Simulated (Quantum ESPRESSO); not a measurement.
# Angle-resolved view of the (100) face of hcp Be (16-atom slab), part 2 of 5

Aim: the bands that angle-resolved photoemission would see on the (100) face of hcp Be (16-atom slab), and the vacuum level.

Quantum ESPRESSO 7.5; DFT, PBEsol, plane waves, ultrasoft GBRV pseudopotentials, scalar-relativistic.

So far. Step 2 (The crystal that the slab is cut from): The run ends at a pressure of -4.15 GPa.

## 3. Relaxation

System of this step: Be. The cell holds 16 atoms: 16 Be. Cell: a = 2.285 Å, b = 3.584 Å, c = 28.514 Å, α = 90.0°, β = 90.0°, γ = 90.0°. It derives from Be. How the cell was made: stoichiometric; both faces alike. Regions: L1, 1 atom (1 Be); L2, 1 atom (1 Be); L3, 1 atom (1 Be); mid, 4 atoms (4 Be); rest, 9 atoms (9 Be). Vacuum lies along c.

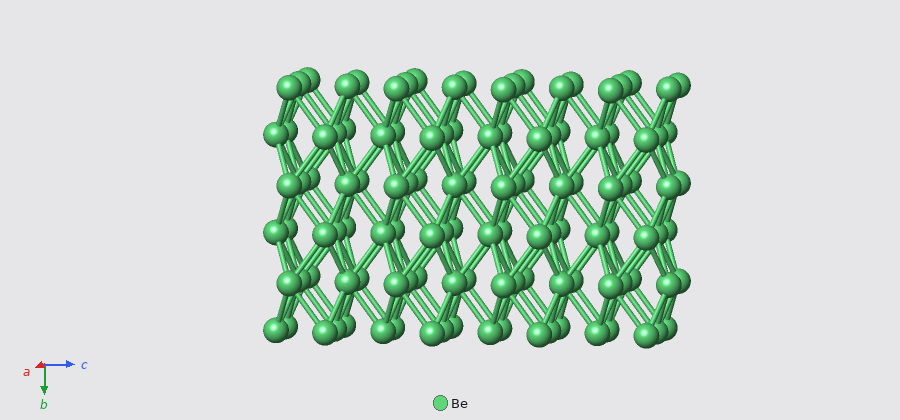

The cell of this step (beryllium green). 2×3×1 cells are drawn. Some periodic images of atoms are drawn too.

The cut or typed positions aren't at rest, and spectra shift with geometry, so the relaxation comes first. 6 atoms are held to stand for the bulk.

relax.in reads:

```
&control
  calculation = 'relax'
  prefix = 'pes'
  outdir = './tmp'
  pseudo_dir = './pp'
  tprnfor = .true.
  nstep = 45
  forc_conv_thr = 0.00117
/
&system
  ibrav = 0
  nat = 16
  ntyp = 1
  ecutwfc = 40.0
  ecutrho = 200.0
  occupations = 'smearing'
  nbnd = 45
  smearing = 'fd'
  degauss = 0.00367
/
&electrons
  conv_thr = 9.6e-08
  mixing_beta = 0.3
  electron_maxstep = 120
  mixing_mode = 'local-TF'
/
&ions
/
ATOMIC_SPECIES
Be 9.0122 be_pbesol_v1.4.uspp.F.UPF
CELL_PARAMETERS angstrom
 2.285300000 0.000000000 0.000000000
 0.000000000 3.584200000 0.000000000
 0.000000000 0.000000000 28.513604272
ATOMIC_POSITIONS crystal
Be 0.500000000 0.250000000 0.754503151
Be 1.000000000 0.750000000 0.731366501
Be 1.000000000 0.250000000 0.685093201
Be 0.500000000 0.750000000 0.661956551
Be 0.500000000 0.250000000 0.615683250
Be 1.000000000 0.750000000 0.592546600 0 0 0
Be 1.000000000 0.250000000 0.546273300 0 0 0
Be 0.500000000 0.750000000 0.523136650 0 0 0
Be 0.500000000 0.250000000 0.476863350 0 0 0
Be 1.000000000 0.750000000 0.453726700 0 0 0
Be 1.000000000 0.250000000 0.407453400 0 0 0
Be 0.500000000 0.750000000 0.384316750
Be 0.500000000 0.250000000 0.338043449
Be 1.000000000 0.750000000 0.314906799
Be 1.000000000 0.250000000 0.268633499
Be 0.500000000 0.750000000 0.245496849
K_POINTS automatic
14 8 1 0 0 0
```

Command:

```sh
$ OMP_NUM_THREADS=1 mpirun -n 4 pw.x -nk 4 -in relax.in > relax.out
```

The log of the run:

```text
[banner, memory and clock lines left out]
Program PWSCF v.7.5 starts

          URL

     Message from routine setup:
     using ibrav=0 with symmetry is DISCOURAGED, use correct ibrav instead

     G-vector sticks info

     bravais-lattice index     =            0
     lattice parameter (alat)  =       4.3186  a.u.
     unit-cell volume          =    1576.1015 (a.u.)^3
     number of atoms/cell      =           16
     number of atomic types    =            1
     number of electrons       =        64.00
     number of Kohn-Sham states=           45
     kinetic-energy cutoff     =      40.0000  Ry
     charge density cutoff     =     200.0000  Ry
     scf convergence threshold =      9.6E-08
     mixing beta               =       0.3000
     number of iterations used =            8  local-TF  mixing
     energy convergence thresh.=      1.0E-04
     force convergence thresh. =      1.2E-03
     Exchange-correlation= SLA  PW   PSX  PSC
                           (   1   4  10   8   0   0   0)
     nstep                     =           45

     celldm(1)=   4.318591  celldm(2)=   0.000000  celldm(3)=   0.000000
     celldm(4)=   0.000000  celldm(5)=   0.000000  celldm(6)=   0.000000

     crystal axes: (cart. coord. in units of alat)
               a(1) = (   1.000000   0.000000   0.000000 )
               a(2) = (   0.000000   1.568372   0.000000 )
               a(3) = (   0.000000   0.000000  12.476963 )

     reciprocal axes: (cart. coord. in units 2 pi/alat)
               b(1) = (  1.000000  0.000000  0.000000 )
               b(2) = (  0.000000  0.637604  0.000000 )
               b(3) = (  0.000000  0.000000  0.080148 )

     PseudoPot. # 1 for Be read from file:
     ./pp/be_pbesol_v1.4.uspp.F.UPF
     Pseudo is Ultrasoft, Zval =  4.0
     Generated by new atomic code, or converted to UPF format
     Using radial grid of  769 points,  6 beta functions with:
                l(1) =   0
                l(2) =   0
                l(3) =   0
                l(4) =   1
                l(5) =   1
                l(6) =   2
     Q(r) pseudized with 10 coefficients,  rinner =    1.000   1.000   1.000
                                                       1.000   1.000

     atomic species   valence    mass     pseudopotential
     Be                4.00     9.01220     Be( 1.00)

      8 Sym. Ops., with inversion, found ( 4 have fractional translation)

   Cartesian axes

     site n.     atom                  positions (alat units)
         1        Be     tau(   1) = (   0.5000000   0.3920929   9.4139081  )
         2        Be     tau(   2) = (   1.0000000   1.1762788   9.1252330  )
         3        Be     tau(   3) = (   1.0000000   0.3920929   8.5478827  )
         4        Be     tau(   4) = (   0.5000000   1.1762788   8.2592076  )
         5        Be     tau(   5) = (   0.5000000   0.3920929   7.6818573  )
         6        Be     tau(   6) = (   1.0000000   1.1762788   7.3931822  )
         7        Be     tau(   7) = (   1.0000000   0.3920929   6.8158319  )
         8        Be     tau(   8) = (   0.5000000   1.1762788   6.5271568  )
         9        Be     tau(   9) = (   0.5000000   0.3920929   5.9498065  )
        10        Be     tau(  10) = (   1.0000000   1.1762788   5.6611314  )
        11        Be     tau(  11) = (   1.0000000   0.3920929   5.0837811  )
        12        Be     tau(  12) = (   0.5000000   1.1762788   4.7951060  )
        13        Be     tau(  13) = (   0.5000000   0.3920929   4.2177557  )
        14        Be     tau(  14) = (   1.0000000   1.1762788   3.9290806  )
        15        Be     tau(  15) = (   1.0000000   0.3920929   3.3517303  )
        16        Be     tau(  16) = (   0.5000000   1.1762788   3.0630552  )

     number of k points=    40  Fermi-Dirac smearing, width (Ry)=  0.0037
                       cart. coord. in units 2pi/alat
        k(    1) = (   0.0000000   0.0000000   0.0000000), wk =   0.0178571
        k(    2) = (   0.0000000   0.0797005   0.0000000), wk =   0.0357143
        k(    3) = (   0.0000000   0.1594010   0.0000000), wk =   0.0357143
        k(    4) = (   0.0000000   0.2391015   0.0000000), wk =   0.0357143
        k(    5) = (   0.0000000  -0.3188020   0.0000000), wk =   0.0178571
        k(    6) = (   0.0714286   0.0000000   0.0000000), wk =   0.0357143
        k(    7) = (   0.0714286   0.0797005   0.0000000), wk =   0.0714286
        k(    8) = (   0.0714286   0.1594010   0.0000000), wk =   0.0714286
        k(    9) = (   0.0714286   0.2391015   0.0000000), wk =   0.0714286
        k(   10) = (   0.0714286  -0.3188020   0.0000000), wk =   0.0357143
        k(   11) = (   0.1428571   0.0000000   0.0000000), wk =   0.0357143
        k(   12) = (   0.1428571   0.0797005   0.0000000), wk =   0.0714286
        k(   13) = (   0.1428571   0.1594010   0.0000000), wk =   0.0714286
        k(   14) = (   0.1428571   0.2391015   0.0000000), wk =   0.0714286
        k(   15) = (   0.1428571  -0.3188020   0.0000000), wk =   0.0357143
        k(   16) = (   0.2142857   0.0000000   0.0000000), wk =   0.0357143
[...]
k(   33) = (   0.4285714   0.1594010   0.0000000), wk =   0.0714286
        k(   34) = (   0.4285714   0.2391015   0.0000000), wk =   0.0714286
        k(   35) = (   0.4285714  -0.3188020   0.0000000), wk =   0.0357143
        k(   36) = (  -0.5000000   0.0000000   0.0000000), wk =   0.0178571
        k(   37) = (  -0.5000000   0.0797005   0.0000000), wk =   0.0357143
        k(   38) = (  -0.5000000   0.1594010   0.0000000), wk =   0.0357143
        k(   39) = (  -0.5000000   0.2391015   0.0000000), wk =   0.0357143
        k(   40) = (  -0.5000000  -0.3188020   0.0000000), wk =   0.0178571

     Dense  grid:    75291 G-vectors     FFT dimensions: (  20,  32, 243)

     Smooth grid:    53943 G-vectors     FFT dimensions: (  18,  30, 225)

     Initial potential from superposition of free atoms

     starting charge      63.9974, renormalised to      64.0000

     negative rho (up, down):  7.396E-05 0.000E+00
     Starting wfcs are   80 randomized atomic wfcs

     per-process dynamical memory:   125.3 Mb

     Self-consistent Calculation

     iteration #  1     ecut=    40.00 Ry     beta= 0.30
     Davidson diagonalization with overlap
     ethr =  1.00E-02,  avg # of iterations =  2.1

     negative rho (up, down):  7.733E-08 0.000E+00

     total energy              =    -449.51371561 Ry
     estimated scf accuracy    <       1.08238532 Ry

     iteration #  2     ecut=    40.00 Ry     beta= 0.30
     Davidson diagonalization with overlap
     ethr =  1.69E-03,  avg # of iterations =  1.0

[...]
ethr =  1.73E-10,  avg # of iterations =  2.0

     negative rho (up, down):  1.053E-04 0.000E+00

     total energy              =    -449.42328570 Ry
     estimated scf accuracy    <       0.00000006 Ry

     iteration #  7     ecut=    40.00 Ry     beta= 0.30
     Davidson diagonalization with overlap
     ethr =  9.69E-11,  avg # of iterations =  1.2

     negative rho (up, down):  1.044E-04 0.000E+00

     total energy              =    -449.42328570 Ry
     estimated scf accuracy    <       0.00000003 Ry

     iteration #  8     ecut=    40.00 Ry     beta= 0.30
     Davidson diagonalization with overlap
     ethr =  4.91E-11,  avg # of iterations =  1.0

     negative rho (up, down):  9.519E-05 0.000E+00

     total energy              =    -449.42328571 Ry
     estimated scf accuracy    <       0.00000002 Ry

     iteration #  9     ecut=    40.00 Ry     beta= 0.30
     Davidson diagonalization with overlap
     ethr =  3.86E-11,  avg # of iterations =  2.1

     negative rho (up, down):  7.389E-05 0.000E+00

     End of self-consistent calculation

[...]
k = 0.0000-0.3188 0.0000 (  6818 PWs)   bands (ev):

[...]
k = 0.0714-0.3188 0.0000 (  6804 PWs)   bands (ev):

[...]
k = 0.1429-0.3188 0.0000 (  6804 PWs)   bands (ev):

[...]
-96.4014 -96.4014 -96.3
[... cut ...]
 PWs)   bands (ev):

[...]
k = 0.1429-0.3188 0.0000 (  6804 PWs)   bands (ev):

[...]
k = 0.2143-0.3188 0.0000 (  6760 PWs)   bands (ev):

[...]
k = 0.2857-0.3188 0.0000 (  6690 PWs)   bands (ev):

[...]
k = 0.3571 0.0000 0.0000 (  6716 PWs)   bands (ev):

[...]
k = 0.3571 0.0797 0.0000 (  6710 PWs)   bands (ev):

[...]
k = 0.3571 0.1594 0.0000 (  6699 PWs)   bands (ev):

[...]
k = 0.3571 0.2391 0.0000 (  6696 PWs)   bands (ev):

[...]
k = 0.3571-0.3188 0.0000 (  6694 PWs)   bands (ev):

[...]
k = 0.4286 0.0000 0.0000 (  6724 PWs)   bands (ev):

[...]
k = 0.4286 0.0797 0.0000 (  6711 PWs)   bands (ev):

[...]
k = 0.4286 0.1594 0.0000 (  6704 PWs)   bands (ev):

[...]
6.2185   6.2870   6.8762   7.0417   7.7200

          k = 0.4286 0.2391 0.0000 (  6696 PWs)   bands (ev):

[...]
5.7135   6.1051   6.4711   6.6418   7.4746

          k = 0.4286-0.3188 0.0000 (  6694 PWs)   bands (ev):

[...]
6.0526   6.0526   6.4363   6.4363   7.2379

          k =-0.5000 0.0000 0.0000 (  6704 PWs)   bands (ev):

[...]
6.2780   6.6238   6.8247   8.1254   8.2617

          k =-0.5000 0.0797 0.0000 (  6706 PWs)   bands (ev):

[...]
6.0769   7.0706   7.1758   7.2126   7.5820

          k =-0.5000 0.1594 0.0000 (  6712 PWs)   bands (ev):

[...]
6.2496   6.3763   6.6160   6.6620   7.1231

          k =-0.5000 0.2391 0.0000 (  6724 PWs)   bands (ev):

[...]
-2.0933  -2.0840  -1.9190  -1.8830  -1.6280  -1.5325  -1.3695  -0.7165
    -0.5783  -0.4463  -0.2825  -0.2444  -0.0296  -0.0277   0.4249   0.4251
     4.3935   4.3985   4.4415   4.4980   5.0006   5.0289   5.1180   5.1813
     5.8460   5.9138   6.3951   6.6258   7.0029

          k =-0.5000-0.3188 0.0000 (  6724 PWs)   bands (ev):

   -96.4175 -96.4175 -96.4072 -96.4072 -96.3562 -96.3562 -96.3351 -96.3351
   -96.2650 -96.2650 -96.2628 -96.2628 -96.2356 -96.2356 -95.7810 -95.7810
    -1.2987  -1.2987  -1.2727  -1.2727  -1.1865  -1.1865  -1.1681  -1.1681
    -1.0578  -1.0578  -1.0356  -1.0356  -0.2619  -0.2619   0.0518   0.0518
     4.3537   4.3537   4.3758   4.3758   5.0097   5.0097   5.0529   5.0529
     5.7008   5.7008   5.7713   5.7713   7.4105

     the Fermi energy is     2.6062 ev

!    total energy              =    -449.42807162 Ry
     estimated scf accuracy    <          1.2E-09 Ry
     smearing contrib. (-TS)   =      -0.00172569 Ry
     internal energy E=F+TS    =    -449.42634592 Ry

     The total energy is F=E-TS. E is the sum of the following terms:
     one-electron contribution =   -3496.18249556 Ry
     hartree contribution      =    1683.84637521 Ry
     xc contribution           =     -79.21636834 Ry
     ewald contribution        =    1442.12614276 Ry

     convergence has been achieved in   9 iterations

     Forces acting on atoms (cartesian axes, Ry/au):

[...]
atom    9 type  1   force =     0.00000000    0.00000000   -0.00082534
     atom   10 type  1   force =     0.00000000    0.00000000    0.00413735
     atom   11 type  1   force =     0.00000000    0.00000000   -0.00309732
     atom   12 type  1   force =     0.00000000    0.00000000    0.00601104
     atom   13 type  1   force =     0.00000000    0.00000000    0.00260265
     atom   14 type  1   force =     0.00000000    0.00000000   -0.00542748
     atom   15 type  1   force =     0.00000000    0.00000000    0.00239767
     atom   16 type  1   force =     0.00000000    0.00000000    0.00188625

     Total force =     0.012781     Total SCF correction =     0.000070
     Energy error            =      2.2E-04 Ry
     Gradient error          =      6.0E-03 Ry/Bohr

     number of scf cycles    =  15
     number of bfgs steps    =  14

     energy             old  =    -449.4278488772 Ry
     energy             new  =    -449.4280716152 Ry

     CASE: energy            _new < energy            _old

     new trust radius        =       0.0204823882 bohr
     new conv_thr            =       0.0000000021 Ry

ATOMIC_POSITIONS (crystal)
[...]
Be               1.0000000000        0.2500000000        0.6807984599
Be               0.5000000000        0.7500000000        0.6621206758
Be               0.5000000000        0.2500000000        0.6141302881
Be               1.0000000000        0.7500000000        0.5925466000    0   0   0
Be               1.0000000000        0.2500000000        0.5462733000    0   0   0
Be               0.5000000000        0.7500000000        0.5231366500    0   0   0
Be               0.5000000000        0.2500000000        0.4768633500    0   0   0
Be               1.0000000000        0.7500000000        0.4537267000    0   0   0
Be               1.0000000000        0.2500000000        0.4074534000    0   0   0
Be               0.5000000000        0.7500000000        0.3858697119
Be               0.5000000000        0.2500000000        0.3378793242
Be               1.0000000000        0.7500000000        0.3192015401
Be               1.0000000000        0.2500000000        0.2696448754
Be               0.5000000000        0.7500000000        0.2528133780

     XML data file
     NEW-OLD atomic charge density approx. for the potential

     negative rho (up, down):  9.809E-05 0.000E+00

     per-process dynamical memory:   172.7 Mb

     Self-consistent Calculation

     iteration #  1     ecut=    40.00 Ry     beta= 0.30
     Davidson diagonalization with overlap
     ethr =  1.00E-06,  avg # of iterations =  4.0

     negative rho (up, down):  8.794E-05 0.000E+00

     total energy              =    -449.42838686 Ry
     estimated scf accuracy    <       0.00060253 Ry

     iteration #  2     ecut=    40.00 Ry     beta= 0.30
     Davidson diagonalization with overlap
     ethr =  9.41E-07,  avg # of iterations =  1.0

     negative rho (up, down):  6.220E-05 0.000E+00

     total energy              =    -449.42834848 Ry
     estimated scf accuracy    <       0.00033381 Ry

     iteration #  3     ecut=    40.00 Ry     beta= 0.30
     Davidson diagonalization with overlap
     ethr =  5.22E-07,  avg # of iterations =  1.1

     negative rho (up, down):  6.129E-05 0.000E+00

     total energy              =    -449.42836727 Ry
     es
```

Wall time 19 min (4 MPI ranks of Arm Neoverse V1, shared host).

Step by step:

| step | energy less that of the first step (eV) | largest force (eV/Å) |
| --- | --- | --- |
| 1 | 0.0000 | 0.4894 |
| 2 | -0.0136 | 0.4472 |
| 3 | -0.0268 | 0.4054 |
| 4 | -0.0436 | 0.3499 |
| 5 | -0.0634 | 0.2732 |
| 6 | -0.0816 | 0.1254 |
| 7 | -0.0865 | 0.1356 |
| 8 | -0.0879 | 0.1373 |
| 9 | -0.0896 | 0.1374 |
| 10 | -0.0921 | 0.1358 |
| 11 | -0.0955 | 0.1320 |
| 12 | -0.0996 | 0.1239 |
| 13 | -0.1031 | 0.1880 |
| 14 | -0.1057 | 0.1763 |
| 15 | -0.1087 | 0.1545 |
| 16 | -0.1127 | 0.1256 |
| 17 | -0.1165 | 0.1594 |
| 18 | -0.1170 | 0.1778 |

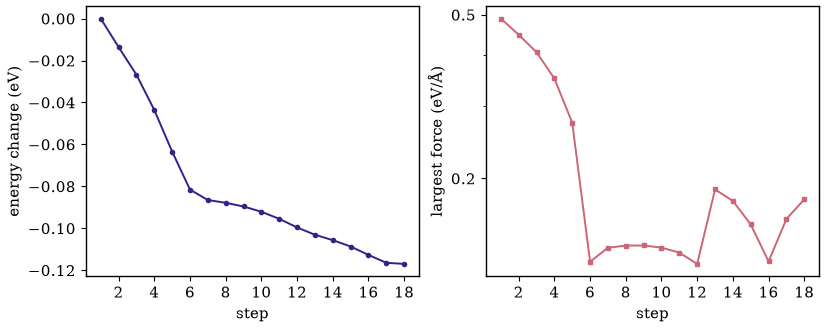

Energy and largest force along the relaxation.

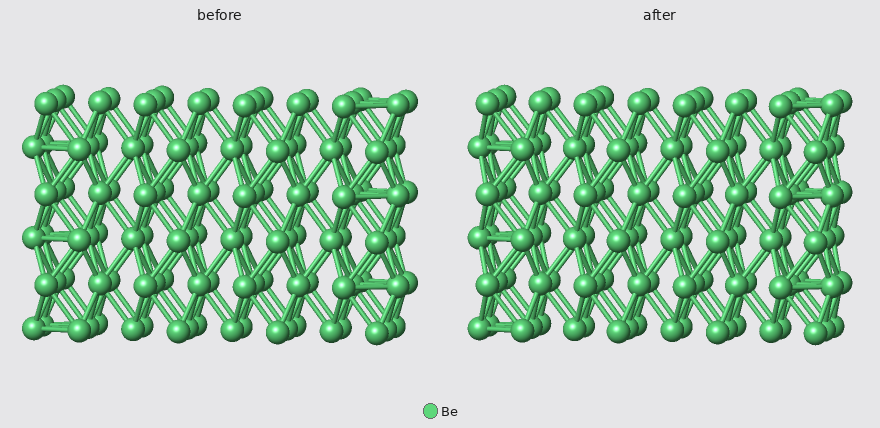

The structure before and after the relaxation, drawn at the same scale.

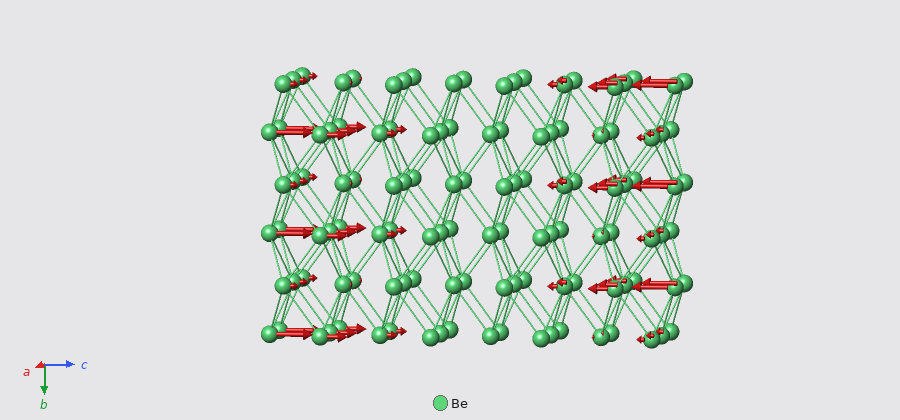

Displacements in the relaxation, exaggerated; the longest in the cell stands for 0.23 Å. 2×3×1 cells are drawn. Some periodic images of atoms are drawn too.

The atoms that moved most (Å):

| atom | dx | dy | dz | length |
| --- | --- | --- | --- | --- |
| Be16 | 0.000 | 0.000 | 0.225 | 0.225 |
| Be1 | 0.000 | 0.000 | -0.225 | 0.225 |
| Be3 | 0.000 | 0.000 | -0.126 | 0.126 |
| Be14 | 0.000 | 0.000 | 0.126 | 0.126 |
| Be12 | 0.000 | 0.000 | 0.064 | 0.064 |
| Be5 | 0.000 | 0.000 | -0.064 | 0.064 |
| Be15 | 0.000 | 0.000 | 0.052 | 0.052 |
| Be2 | 0.000 | 0.000 | -0.052 | 0.052 |

Final coordinates:

```cif
data_structure
_symmetry_space_group_name_H-M 'P 1'
_symmetry_Int_Tables_number 1
_cell_length_a 2.2853
_cell_length_b 3.5842
_cell_length_c 28.5136
_cell_angle_alpha 90.000
_cell_angle_beta 90.000
_cell_angle_gamma 90.000
_cell_volume 233.55
loop_
_atom_site_label
_atom_site_type_symbol
_atom_site_fract_x
_atom_site_fract_y
_atom_site_fract_z
_atom_site_occupancy
Be1 Be 0.50000 0.25000 0.74661 1
Be2 Be 0.00000 0.75000 0.72956 1
Be3 Be 0.00000 0.25000 0.68066 1
Be4 Be 0.50000 0.75000 0.66146 1
Be5 Be 0.50000 0.25000 0.61345 1
Be6 Be 0.00000 0.75000 0.59255 1
Be7 Be 0.00000 0.25000 0.54627 1
Be8 Be 0.50000 0.75000 0.52314 1
Be9 Be 0.50000 0.25000 0.47686 1
Be10 Be 0.00000 0.75000 0.45373 1
Be11 Be 0.00000 0.25000 0.40745 1
Be12 Be 0.50000 0.75000 0.38655 1
Be13 Be 0.50000 0.25000 0.33854 1
Be14 Be 0.00000 0.75000 0.31934 1
Be15 Be 0.00000 0.25000 0.27044 1
Be16 Be 0.50000 0.75000 0.25339 1
```

This step gave:

```yaml
free_energy: -6114.7887 eV
fermi_energy: 2.615 eV
```

The relaxation ends 7.3 meV an atom lower, with a reported largest force of 0.18 eV/Å.

[end of part 2 of 5]

[Logs are printed without paths, hosts, clocks, repeated set-up lines and the standing remarks that a program may print on its own settings, such as how far it seeks lower states.]

[Hosts, paths, dates, database ids (printed as entryN), source tags and the programs' standing remarks are cut or masked in the printed files.]

[Maps of the electrostatic potential energy from the unnamed code leave out the sawtooth potential of an applied field or a dipole correction, so their vacuum need not be flat; work functions include it.]
